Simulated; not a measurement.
# Formation energy of Br_i in LaBr₃

A Br interstitial, placed in a void with 6 neighbours (Br_i) in LaBr₃ (P6₃/m), in a supercell of 72 atoms. The total energies were computed with PBEsol. Zero on the horizontal axis is the valence edge.

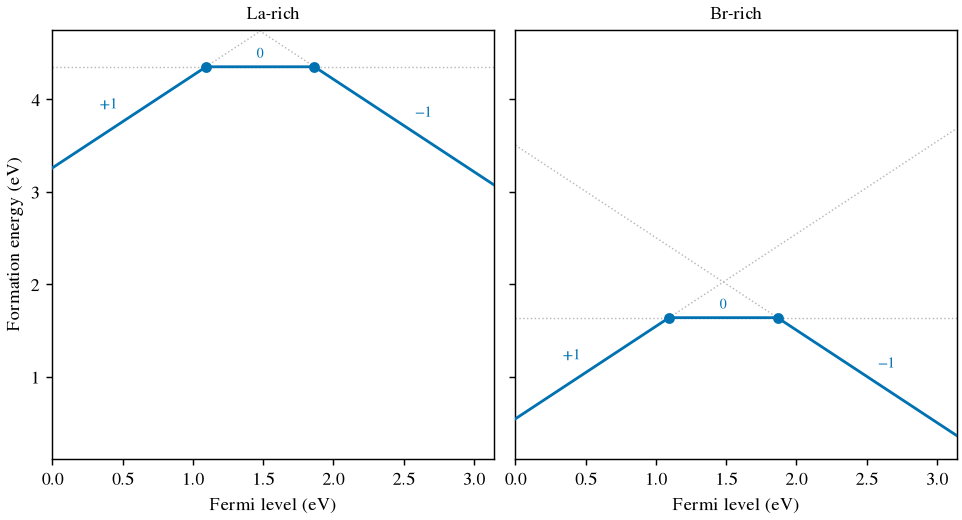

As the Fermi level rises through the gap, the lowest state goes +1 → 0 → −1. The transition levels are ε(+1/0) = 1.09 eV and ε(0/−1) = 1.87 eV above the valence edge. Going from La-rich to Br-rich conditions lowers all formation energies by 2.71 eV and leaves the transition levels where they are. Dotted lines continue the other charge states. Compounds other than the host aren't considered in these limits. Charge states from +1 to −1 were run. Only this site was run; in some charge states another one may be lower. The corrections for finite cell size reach 0.26 eV. PBEsol gives a gap of 3.14 eV, probably less than the measured one, and it can misplace deep levels by several tenths of an eV. The host's structure is taken as given; whether LaBr₃ has it at room conditions isn't tested.

Wall times in the study that this comes from, which may hold more runs than are used here, all on 4 threads of Intel Xeon Platinum 8375C at 2.90GHz (Ice Lake), shared host:

| run | level | formula | atoms | charge | k-mesh | cutoff | runs | wall time |
| --- | --- | --- | --- | --- | --- | --- | --- | --- |
| relaxation of atoms | PBEsol | La18Br55 | 73 | -1 | 1×1×1 | 420 eV | 1 | 7.3 min |
| relaxation of atoms | PBEsol, spin-polarised | La18Br55 | 73 | 0 | 1×1×1 | 420 eV | 1 | 19 min |
| relaxation of atoms | PBEsol | La18Br55 | 73 | +1 | 1×1×1 | 420 eV | 1 | 10 min |
| relaxation of atoms | PBEsol | LaBr3 | 24 | 0 | 1×1×3 | 420 eV | 1 | 24 s |
| SCF and bands | PBEsol | LaBr3 | 8 | 0 | 4×4×6 | 420 eV | 2 | 18 to 19 s each |
| SCF, from a saved state | PBEsol | La18Br55 | 73 | -1 | 2×2×2 | 420 eV | 1 | 4 min |
| SCF, from a saved state | PBEsol, spin-polarised | La18Br55 | 73 | 0 | 2×2×2 | 420 eV | 2 | 15 to 19 min each |
| SCF and fields at the nuclei, from a saved state | PBEsol, spin-polarised | La18Br55 | 73 | 0 | 2×2×2 | 420 eV | 1 | 6.6 min |
| SCF, from a saved state | PBEsol | La18Br55 | 73 | +1 | 2×2×2 | 420 eV | 1 | 3.5 min |
| SCF | PBEsol | LaBr3 | 24 | 0 | 2×2×6 | 420 eV | 1 | 36 s |
| place-levels (post-processing) | PBEsol | La18Br55 | 73 | 0 | – | – | 1 | 0.59 s |

Each time is that of one step. Some steps read the files of earlier runs, which need not all be listed here.
